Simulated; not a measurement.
**Geometry relaxation of ZnO**

ZnO (P6₃mc, 12 atoms in the cell), computed with DFT r2SCAN, scalar-relativistic, plane waves, PAW, no spin polarisation.

The structure derives from a Materials Project entry. It belongs to a series of runs on one base structure; here: 0 of 6 O sites taken by Se, cell and atoms relaxed.

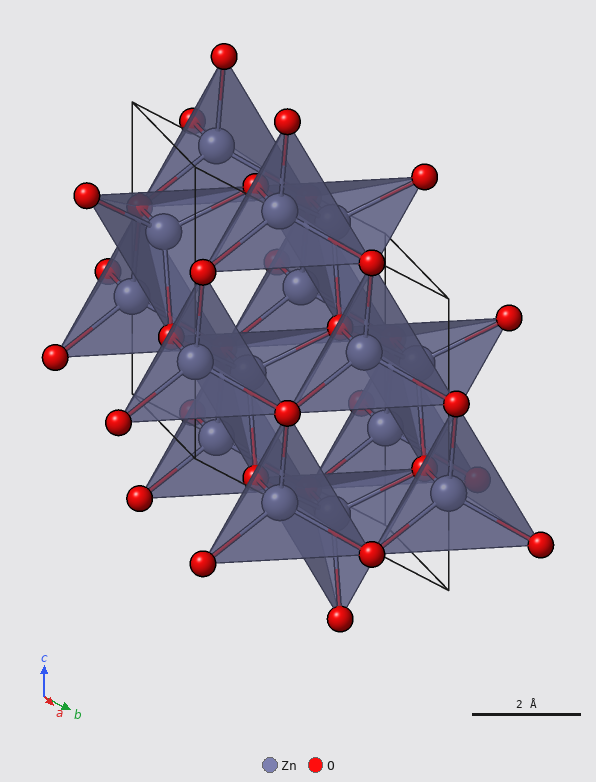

The structure as given in the input (polyhedral view of the cell of the calculation, seen slightly off an axis; polyhedra are completed across the faces of the cell). An atom can appear more than once, as a periodic image.

The input
```yaml
crystal:
  lattice:
    - [0.0, 0.0, -5.212311533]
    - [-4.8523038204, -2.8014789168, 0.0]
    - [0.0, 5.6029578337, 0.0]
  atoms:
    - { symbol: Zn, position: [0.4995705526, 0.3333333333, 0.3333333333] }
    - { symbol: Zn, position: [0.4995705526, 0.6666666667, 0.0] }
    - { symbol: Zn, position: [0.4995705526, 0.0, 0.6666666667] }
    - { symbol: Zn, position: [0.9995705526, 0.6666666667, 0.6666666667] }
    - { symbol: Zn, position: [0.9995705526, 0.0, 0.3333333333] }
    - { symbol: Zn, position: [0.9995705526, 0.3333333333, 0.0] }
    - { symbol: O, position: [0.1201194474, 0.3333333333, 0.3333333333] }
    - { symbol: O, position: [0.1201194474, 0.6666666667, 0.0] }
    - { symbol: O, position: [0.1201194474, 0.0, 0.6666666667] }
    - { symbol: O, position: [0.6201194474, 0.6666666667, 0.6666666667] }
    - { symbol: O, position: [0.6201194474, 0.0, 0.3333333333] }
    - { symbol: O, position: [0.6201194474, 0.3333333333, 0.0] }
basis:
  ecutwfc: 500
kpoints:
  mp_grid: { grid: [6, 6, 6] }
hamiltonian:
  xc: r2scan
scf:
  occupations: { method: gaussian, width: 0.02 }
output:
  forces: true
  stress: true
  eigenvalues: true
relax:
  adjacent_minimum: "off"
  f_tol: 0.015
  max_steps: 60
  cell: { stress_tol: 0.15 }
```

Launched with:
```bash
dft run input.yaml --threads 2 --pin off --max-ram 5120MiB --backend cpu --events-out ev --progress --plain --runs-dir out
```

What the program printed
```
Engine: dft, x86_64-unknown-linux-gnu
Pseudopotentials: kind: paw
Pseudopotential: Zn, paw, valence charge 12, recommended cutoff 500 eV (meta_gga), Zn.paw
Pseudopotential: O, paw, valence charge 6, recommended cutoff 500 eV (meta_gga), O.paw
Functional definition: r2SCAN
  parameter k0 = 0.174
  parameter k1 = 0.065
  parameter a1 = 4.9479
  exchange = r2scan_x(k0 = k0, k1 = k1, a1 = a1)
  correlation = r2scan_c
Crystal: 12 atoms, lattice volume = 141.708 Å³
Basis set: ecut = 500 eV, 3565 PW (Γ), exchange–correlation on 160×180×180 points (64 copies of the dense FFT grid, shifted against one another)
Bands: 66, of which v1, the nominal top of the filled ones, is band 54 counted from 1 (53 counted from 0)
Symmetry: 36 space group operations
Space group: P63mc (ITA 186), of the structure as read, at distance tolerance 5.2e-5 Å
k-points: 28 of 216 (time reversal used)
Non-local potential: Zn, projectors of the file, l = 0: 2, l = 1: 2, l = 2: 3, l = 3: 1
Non-local potential: O, projectors of the file, l = 0: 2, l = 1: 2, l = 2: 1
PAW form: soft (Blöchl's): semilocal exchange-correlation on the pseudo side does not see the compensation charge
PAW frozen core: Zn, regenerated for the run's functional (the file was generated under x = pbe(κ = 0.804, μ = 0.2195149727645171), c = pbe(β = 0.06672455060314922))
PAW frozen core: O, regenerated for the run's functional (the file was generated under x = pbe(κ = 0.804, μ = 0.2195149727645171), c = pbe(β = 0.06672455060314922))
PAW one-centre angular grid: Zn, 590 points (default); XC on 261 of its mesh's 2673 points in the sphere
PAW one-centre angular grid: O, 302 points (default); XC on 160 Gauss nodes
Initial density: superposition of atomic densities (neutral atoms: chi_scale 0, normalization atom), corrected by the library's trained network
Initial wavefunctions: pseudopotential atomic-orbital guess
Functional: x = r2scan, c = r2scan; τ floored in thin density (d = 2e-4 eV/Å³)
SCF iter   1: F=—  HF=-23369.496274 eV  |F-HF|=—  |Δ(HF+E_count)|=         —  Δρ=2.03e-2  dr2=2.84e-1  dr2_τ=3.01e-1  ethr=1.77e-3  ⟨swp⟩=5.9  Hψ=6688  notcnv=0  defer=6
preconditioner: auto → Resta (q_TF=auto, 2.608 Å⁻¹)  ε∞=6.6  [insulator: Δε(μ)=1.381 eV  Ē_g=13.680 eV  σ=0.020 eV  W_gap=1.00  n_scr=46 (ndim 8)  ℏωp=32.4 eV  f_vac=0.035  D(μ)=0.00/eV (n_scr^D=0)  ε∞_Penn≈6.6]
SCF iter   2: F=—  HF=-23369.569842 eV  |F-HF|=—  |Δ(HF+E_count)|=   7.36e-2  Δρ=4.94e-3  dr2=2.79e-2  dr2_τ=2.05e-3  ethr=2.63e-4  ⟨swp⟩=2.5  Hψ=3663  notcnv=0  defer=176
SCF iter   3: F=—  HF=-23369.562064 eV  |F-HF|=—  |Δ(HF+E_count)|=   7.78e-3  Δρ=4.78e-3  dr2=1.63e-2  dr2_τ=6.27e-4  ethr=2.59e-5  ⟨swp⟩=2.0  Hψ=3176  notcnv=0  defer=176
SCF iter   4: F=—  HF=-23369.558469 eV  |F-HF|=—  |Δ(HF+E_count)|=   3.59e-3  Δρ=5.47e-4  dr2=3.37e-4  dr2_τ=7.98e-5  ethr=1.51e-5  ⟨swp⟩=2.8  Hψ=3061  notcnv=0  defer=176
SCF iter   5: F=—  HF=-23369.558711 eV  |F-HF|=—  |Δ(HF+E_count)|=   2.42e-4  Δρ=2.95e-4  dr2=7.19e-5  dr2_τ=6.07e-6  ethr=3.12e-7  ⟨swp⟩=2.1  Hψ=2669  notcnv=0  defer=176
SCF iter   6: F=—  HF=-23369.558799 eV  |F-HF|=—  |Δ(HF+E_count)|=   8.74e-5  Δρ=4.55e-5  dr2=3.15e-6  dr2_τ=4.77e-8  ethr=6.66e-8  ⟨swp⟩=2.0  Hψ=2888  notcnv=0  defer=176
SCF iter   7: F=—  HF=-23369.558801 eV  |F-HF|=—  |Δ(HF+E_count)|=   2.12e-6  Δρ=1.66e-5  dr2=3.32e-7  dr2_τ=2.16e-8  ethr=2.92e-9  ⟨swp⟩=2.0  Hψ=3052  notcnv=0  defer=176
SCF iter   8: F=—  HF=-23369.558801 eV  |F-HF|=—  |Δ(HF+E_count)|=   7.25e-8  Δρ=1.06e-5  dr2=1.51e-7  dr2_τ=1.20e-8  ethr=9.26e-11  ⟨swp⟩=9.9  Hψ=8710  notcnv=0
SCF iter   9: F=-23369.558801 eV  HF=-23369.558801 eV  |F-HF|=4.81e-9  |Δ(HF+E_count)|=   3.35e-8  Δρ=2.34e-6  dr2=6.93e-9  dr2_τ=2.55e-10  ethr=9.26e-11  ⟨swp⟩=4.0  Hψ=5742  notcnv=0
SCF 1 converged in 9 iterations: F = -23369.558801 eV  dr2 = 6.93e-9
  greatest PAW one-centre occupation: 0.987 electrons in one spin orbital (limit 2), on the Zn atom at site 2 (counted from 0), in its partial waves of l = 2
relax step   1: F+E_penalty+E_count = -23369.55880072 eV  Δ(F+E_penalty+E_count) = +0.000e0 eV  max|allowed force component| = 3.644e-3 eV/Å  Δτ_max = 0.0000 Å  P = +0.004 GPa  Ω = 141.708 Å³  (9 SCF iters, dr2 threshold 1.00e-7 eV, accepted)
Initial density: handed on by an earlier stage of this run
Initial wavefunctions: pseudopotential atomic-orbital guess (no wavefunctions were taken with the density)
iter 1 solved again at ethr=9.80e-8 eV; its pass at ethr=3.10e-3 eV (dr2=1.06e-4 eV) is discarded
SCF iter   1: F=—  HF=-23369.558762 eV  |F-HF|=—  |Δ(HF+E_count)|=         —  Δρ=2.43e-6  dr2=7.68e-9  dr2_τ=2.64e-10  ethr=9.80e-8  ⟨swp⟩=3.1  Hψ=11936  notcnv=0
eigensolver tolerance schedule: the retry pair's looser diagonalisation over-reported the residual by 13765.38 of it (diagonalisation noise at 0.77 of the residual, at the tolerance the schedule requests for it); recorded, not acted on — ethr = c·dr2/N_el stays at c = 1.0e-1
preconditioner: auto → Resta (q_TF=auto, 2.608 Å⁻¹)  ε∞=6.8  [insulator: Δε(μ)=1.238 eV  Ē_g=13.467 eV  σ=0.020 eV  W_gap=1.00  n_scr=46 (ndim 8)  ℏωp=32.4 eV  f_vac=0.037  D(μ)=0.00/eV (n_scr^D=0)  ε∞_Penn≈6.8]
SCF iter   2: F=—  HF=-23369.558801 eV  |F-HF|=—  |Δ(HF+E_count)|=   3.85e-5  Δρ=4.87e-7  dr2=4.32e-10  dr2_τ=1.75e-10  ethr=1.00e-12  ⟨swp⟩=4.2  Hψ=9094  notcnv=0
SCF iter   3: F=-23369.558801 eV  HF=-23369.558801 eV  |F-HF|=3.64e-12  |Δ(HF+E_count)|=  5.09e-11  Δρ=3.27e-7  dr2=2.25e-10  dr2_τ=4.52e-12  ethr=1.00e-12  ⟨swp⟩=2.6  Hψ=5478  notcnv=0
SCF 2 converged in 3 iterations: F = -23369.558801 eV  dr2 = 2.25e-10
relax step   2: F+E_penalty+E_count = -23369.55880072 eV  Δ(F+E_penalty+E_count) = -3.292e-9 eV  max|allowed force component| = 3.642e-3 eV/Å  Δτ_max = 0.0000 Å  P = +0.005 GPa  Ω = 141.708 Å³  stress off target by 1.95e-2 GPa  SCF on the basis re-selected at this cell (its energy is not comparable with the rows above)  (3 SCF iters)
```

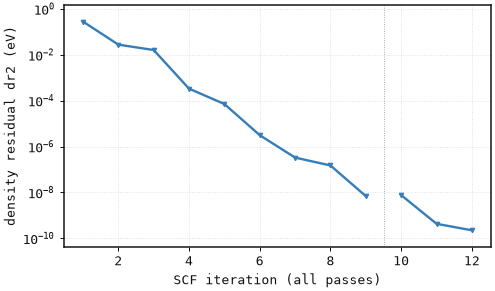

Convergence of the self-consistent field: density residual dr2 against the SCF iteration. The dotted lines part the SCF passes of the relaxation: geometry steps, rejected trials and re-solves on a re-selected basis. The passes take 9 and 3 iterations.

```
basis re-selected at this cell: Δ(F+E_penalty+E_count) = -3.292e-9 eV, ΔP = +0.000 GPa vs the last step (what re-selecting the basis moved, of the pressure what is left beyond the Pulay correction that the steps carried, after the strain that the cell walked since its last selection, with what the two solves' SCF thresholds leave and, on support functions, any second-order correction that the steps lacked; it is no measure of the basis error at this ecutwfc). This SCF's stress stands 1.95e-2 GPa from its target on what of the cell is left free (relax.cell.stress_tol is 1.50e-1 GPa) and its largest allowed force component is 3.64e-3 eV/Å (relax.f_tol is 1.50e-2 eV/Å): within both
SCF converged after 3 iterations
Free energy (F): -23369.558801 eV
Harris-Foulkes:  -23369.558801 eV  (|F-HF|=3.64e-12)
Internal energy: -23369.558801 eV  (E = F + TS)
E sigma→0 (E₀):  -23369.558801 eV
Fermi energy:    7.588339 eV
--- Per-component energies (eV) ---
  E_band       = 149.003913
  E_kinetic    = 1838.452291
  E_local      = -12017.570525  (includes V_loc(G=0)·N_el)
  E_nonlocal   = 4027.799077
  E_hartree    = 4959.454305
  E_xc         = -1178.290732
  E_vxc        = -947.299481  (∫ρ·V_xc dr)
  E_paw        = -12087.204372  (= ΣΔE_a)
  E_vpaw       = -2728.732251  (= ΣTr[D̂ρ^β])
  E_aug_tail   = 0.005587  (compensation charges beyond the density's cutoff)
  E_vtau       = 57.441528  (kinetic-family band-sum trace: ∫τ·v_τ [+ j·A + Jᵃ·Aᵃ] dr)
  E_ewald      = -8910.917074
  E_core_change = -1.287358  (= ΣΔE_core)
  E_smearing   = -0.000000  (= −TS)
  E_closure    = 0.000000  (closes the sum)
  Σ components = -23369.558801   (vs F -23369.558801, Δ=0.00e0)
--- Forces (eV/Å), atoms counted from 1 ---
  atom   1  Zn    -0.00000000    -0.00000000    -0.00358537
  atom   2  Zn    -0.00000000    -0.00000000    -0.00358537
  atom   3  Zn    -0.00000000    -0.00000000    -0.00358537
  atom   4  Zn    -0.00000000     0.00000000    -0.00358537
  atom   5  Zn     0.00000000     0.00000000    -0.00358537
  atom   6  Zn     0.00000000    -0.00000000    -0.00358537
  atom   7  O      0.00000000    -0.00000000     0.00369839
  atom   8  O      0.00000000    -0.00000000     0.00369839
  atom   9  O      0.00000000    -0.00000000     0.00369839
  atom  10  O      0.00000000     0.00000000     0.00369839
  atom  11  O      0.00000000    -0.00000000     0.00369839
  atom  12  O     -0.00000000     0.00000000     0.00369839
  max |Σ_I F_I| component: 6.78e-4 eV/Å
--- Stress (GPa, compression-positive) ---
       -0.002985      -0.000000      -0.000000
       -0.000000      -0.002985      -0.000000
        0.000000      -0.000000       0.019522
  P = ⅓ Tr σ = 0.0045 GPa (0.045 kbar)
--- Band table (eV; the first three rows and the last of 28) ---
  k-point 0: bands = ["-12.1577", "-11.4587", "-11.3339", "-11.3339", "-11.3339", "-11.3339", "1.0859", "1.0859", "1.1146", "1.1146", "1.1677", "1.2369", "1.3223", "1.3223", "1.4920", "1.4920", "1.4920", "1.4920", "1.8484", "1.8484", "2.1816", "2.1816", "2.1816", "2.1816", "2.3091", "2.3091", "2.3814", "2.3814", "2.4427", "2.4427", "2.4606", "2.4606", "2.4606", "2.4606", "2.5893", "2.5893", "2.8633", "3.1540", "3.1540", "3.3958", "3.3958", "3.3958", "3.3958", "5.0098", "5.0098", "5.0098", "5.0098", "5.2040", "5.2040", "6.1533", "6.1533", "6.8744", "6.9695", "6.9695", "8.2070", "12.8596", "15.1082", "15.1082", "15.4332", "15.4332", "15.4332", "15.4332", "15.6645", "15.6645", "15.7994", "18.5495"]
  k-point 1: bands = ["-12.1081", "-11.4366", "-11.4314", "-11.4072", "-11.2905", "-11.2824", "1.0578", "1.0636", "1.0843", "1.1387", "1.2014", "1.2848", "1.3395", "1.3480", "1.3663", "1.3865", "1.5700", "1.5969", "1.6008", "1.6101", "1.9852", "1.9994", "2.0649", "2.1858", "2.2775", "2.3609", "2.3645", "2.3647", "2.3777", "2.4351", "2.5937", "2.6206", "2.6301", "2.6478", "2.6515", "2.7054", "2.8515", "3.1260", "3.2614", "3.4374", "3.4449", "3.5138", "3.7699", "4.4801", "4.6421", "5.2514", "5.4311", "5.4699", "5.5356", "5.8343", "6.0032", "6.4559", "6.8118", "6.8964", "8.8559", "13.2536", "14.1744", "14.5558", "15.1121", "15.1285", "15.2353", "15.7885", "15.9099", "16.1258", "16.2238", "18.4310"]
  k-point 2: bands = ["-11.9717", "-11.5883", "-11.4694", "-11.3801", "-11.2791", "-11.2761", "0.9580", "0.9721", "1.0723", "1.0987", "1.1603", "1.2595", "1.2691", "1.3140", "1.3731", "1.4343", "1.4971", "1.5384", "1.5645", "1.7174", "1.8671", "1.8743", "1.9884", "1.9948", "2.2572", "2.3141", "2.3755", "2.4037", "2.4154", "2.5040", "2.6026", "2.6380", "2.6588", "2.6968", "2.7448", "2.8320", "2.8768", "3.0554", "3.2145", "3.4390", "3.9831", "4.0036", "4.0945", "4.4684", "4.5177", "5.1213", "5.4090", "5.5442", "5.8505", "5.8693", "5.9136", "5.9301", "6.6255", "6.6658", "9.9877", "12.7151", "13.7516", "14.1889", "14.6702", "15.0901", "15.1982", "15.7629", "16.3280", "16.3347", "16.3801", "18.2258"]
  k-point 27: bands = ["-11.4918", "-11.4918", "-11.4918", "-11.4918", "-11.4918", "-11.4918", "0.7520", "0.7520", "0.7520", "0.7520", "0.7520", "0.7520", "1.5192", "1.5192", "1.5192", "1.5192", "1.5192", "1.5192", "1.5245", "1.5245", "1.5245", "1.5245", "1.5245", "1.5245", "2.5314", "2.5314", "2.5314", "2.5314", "2.5314", "2.5314", "2.5466", "2.5466", "2.5466", "2.5466", "2.5466", "2.5466", "3.8860", "3.8860", "3.8860", "3.8860", "3.8860", "3.8860", "5.5380", "5.5380", "5.5380", "5.5380", "5.5380", "5.5380", "5.7238", "5.7238", "5.7238", "5.7238", "5.7238", "5.7238", "12.7897", "12.7897", "12.7897", "12.7897", "12.7897", "12.7897", "16.6406", "16.6406", "16.6406", "16.6406", "16.6406", "16.6406"]
--- Relaxed structure (1 steps of the walk, 1 accepted, 1 SCFs on fresh bases) ---
  F+E_penalty+E_count = -23369.55880072 eV   max|allowed force component| = 3.642e-3 eV/Å   (the final SCF, on the basis selected at the relaxed cell)
  cell:  # Å, volume = 141.7084 Å³
    - [0.0, 0.0, -5.212311533]
    - [-4.852303820373047, -2.801478916848895, 0.0]
    - [2.886746905788962e-11, 5.60295783374779, 0.0]
  atoms:
    - { symbol: Zn, position: [0.49957055259999994, 0.33333333333333326, 0.33333333333333326] }
    - { symbol: Zn, position: [0.49957055259999994, 0.6666666666666665, 0.0] }
    - { symbol: Zn, position: [0.49957055259999994, -8.077935669463161e-28, 0.6666666666666665] }
    - { symbol: Zn, position: [0.9995705525999999, 0.6666666666666665, 0.6666666666666665] }
    - { symbol: Zn, position: [0.9995705525999999, -4.0389678347315804e-28, 0.33333333333333326] }
    - { symbol: Zn, position: [0.9995705525999999, 0.33333333333333326, 0.0] }
    - { symbol: O, position: [0.12011944739999997, 0.33333333333333326, 0.33333333333333326] }
    - { symbol: O, position: [0.12011944739999997, 0.6666666666666665, 0.0] }
    - { symbol: O, position: [0.12011944739999997, -8.077935669463161e-28, 0.6666666666666665] }
    - { symbol: O, position: [0.6201194473999999, 0.6666666666666665, 0.6666666666666665] }
    - { symbol: O, position: [0.6201194473999999, -4.0389678347315804e-28, 0.33333333333333326] }
    - { symbol: O, position: [0.6201194473999999, 0.33333333333333326, 0.0] }
```

Trajectory as extended XYZ (Å, eV, eV/Å), 2 frames, from step=1 to step=2
```
12
Lattice="0.0000 0.0000 -5.2123 -4.8523 -2.8015 0.0000 0.0000 5.6030 0.0000" Properties=species:S:1:pos:R:3:forces:R:3 step=1 energy=-23369.55880 pressure_GPa=0.00
Zn   -1.6174    0.9338   -2.6039    0.0000   0.0000  -0.0036
Zn   -3.2349   -1.8677   -2.6039    0.0000   0.0000  -0.0036
Zn    0.0000    3.7353   -2.6039    0.0000   0.0000  -0.0036
Zn   -3.2349    1.8677   -5.2101    0.0000   0.0000  -0.0036
Zn    0.0000    1.8677   -5.2101    0.0000   0.0000  -0.0036
Zn   -1.6174   -0.9338   -5.2101    0.0000   0.0000  -0.0036
O    -1.6174    0.9338   -0.6261    0.0000   0.0000   0.0037
O    -3.2349   -1.8677   -0.6261    0.0000   0.0000   0.0037
O     0.0000    3.7353   -0.6261    0.0000   0.0000   0.0037
O    -3.2349    1.8677   -3.2323    0.0000   0.0000   0.0037
O     0.0000    1.8677   -3.2323    0.0000   0.0000   0.0037
O    -1.6174   -0.9338   -3.2323    0.0000   0.0000   0.0037
12
Lattice="0.0000 0.0000 -5.2123 -4.8523 -2.8015 0.0000 0.0000 5.6030 0.0000" Properties=species:S:1:pos:R:3:forces:R:3 step=2 energy=-23369.55880 pressure_GPa=0.00
Zn   -1.6174    0.9338   -2.6039    0.0000   0.0000  -0.0036
Zn   -3.2349   -1.8677   -2.6039    0.0000   0.0000  -0.0036
Zn    0.0000    3.7353   -2.6039    0.0000   0.0000  -0.0036
Zn   -3.2349    1.8677   -5.2101    0.0000   0.0000  -0.0036
Zn    0.0000    1.8677   -5.2101    0.0000   0.0000  -0.0036
Zn   -1.6174   -0.9338   -5.2101    0.0000   0.0000  -0.0036
O    -1.6174    0.9338   -0.6261    0.0000   0.0000   0.0037
O    -3.2349   -1.8677   -0.6261    0.0000   0.0000   0.0037
O     0.0000    3.7353   -0.6261    0.0000   0.0000   0.0037
O    -3.2349    1.8677   -3.2323    0.0000   0.0000   0.0037
O     0.0000    1.8677   -3.2323    0.0000   0.0000   0.0037
O    -1.6174   -0.9338   -3.2323    0.0000   0.0000   0.0037
```

Key numbers

```json
{"quantity": "outcome", "value": "converged"}
{"quantity": "space group (tolerance 0.01 Å)", "value": "P6₃mc (186)"}
{"quantity": "electrons treated", "value": "108"}
{"quantity": "free energy", "value": "−23369.5588 eV"}
{"quantity": "Fermi energy", "value": "7.588 eV"}
{"quantity": "gap on the k-point mesh", "value": "1.24 eV"}
{"quantity": "pressure", "value": "0.00 GPa"}
{"quantity": "final volume", "value": "141.71 Å³"}
{"quantity": "largest force (length of the vector) at the end", "value": "0.004 eV/Å"}
{"quantity": "final cell", "value": "a = 5.212 Å, b = 5.603 Å, c = 5.603 Å, α = 120.00°, β = 90.00°, γ = 90.00°"}
{"quantity": "hardware", "value": "2 threads of Intel Xeon @ 2.50GHz (Skylake/Cascade Lake), 189 GiB of memory available, shared host"}
{"quantity": "wall time", "value": "87 s (CPU time 2.8 min)"}
{"quantity": "peak memory", "value": "0.82 GiB"}
```
